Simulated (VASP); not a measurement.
# Density of states of SrIr₂

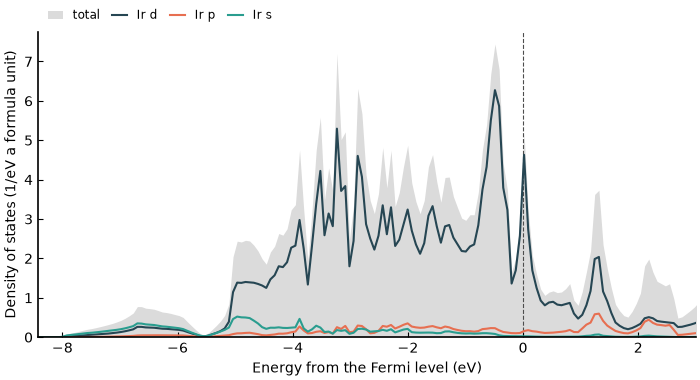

SrIr₂ in the cubic space group Fd3̄m, with a = 7.707 Å. A rev-vdW-DF2 calculation by VASP (8 × 8 × 8 k-points). The cell was relaxed with rev-vdW-DF2. Zero is the Fermi level.

At the Fermi level there are 4.7 states per eV and formula unit; within 0.3 eV of it the states are mostly Ir d (about 85 %). Free of electron–phonon enhancement, the electronic heat capacity that goes with it has γ = 11 mJ/(mol K²). From about −7.9 eV up to zero the filled states follow one another without a break and hold 20 electrons a formula unit; taken together they are mostly Ir d (about 70 %). The run's other 8 electrons a formula unit lie deeper. The curves by orbital and the shares of the total count only what lies inside spheres round the atoms; the rest lies between them. Spin–orbit coupling is left out; with Ir in the crystal it would split and shift some of these bands.

Cost of the run (VASP, SCF and DOS, rev-vdW-DF2, SrIr2, 6 atoms, k-mesh 8×8×8, cutoff 400 eV): 57 s of wall time on 4 MPI ranks of Intel Xeon 6975P-C (Granite Rapids), shared host.
